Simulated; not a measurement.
# TiO₂: the best doping with electrons

Rutile (TiO₂) in the tetragonal space group P4₂/mnm, with a = 4.592 Å and c = 2.957 Å, at 300 K. The bands were computed in Quantum ESPRESSO with PBEsol on 10 × 10 × 14 k-points. The curves assume rigid bands and one relaxation time τ for all carriers.

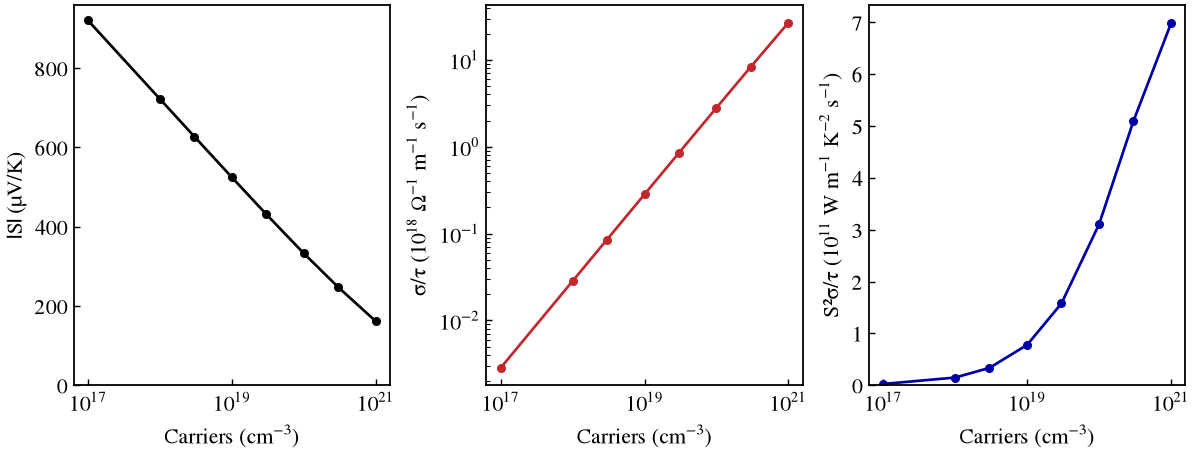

|S| falls with doping while the conductivity rises, so their combination S²σ has a best doping. Here S²σ/τ still rises at 10²¹ cm⁻³, the heaviest doping shown, where |S| is 161 µV/K. To turn this into a power factor one needs τ, which these bands don't give: with τ = 10 fs it would be 70 µW cm⁻¹ K⁻². Dopants may not dissolve in such amounts.

Measured cost of this study's runs, whether or not they are used above (Quantum ESPRESSO's pw.x, PBEsol, TiO2, 6 atoms), all on 4 MPI ranks of Arm Neoverse V1, shared host:

| run | k-mesh | cutoff | dense mesh | wall time |
| --- | --- | --- | --- | --- |
| SCF | 4×4×6 | 84 Ry | – | 29 s |
| SCF | 6×6×10 | 84 Ry | – | 2 min |
| SCF | 6×6×10 | 45 Ry | – | 32 s |
| states at fixed density | 10×10×14 | 45 Ry | 10×10×14 | 23 s |
| bands at fixed density | – | 45 Ry | – | 29 s |

Each time is that of one step. Some steps read the files of earlier runs, which need not all be listed here.

[This study's Quantum ESPRESSO runs used version 7.5.]
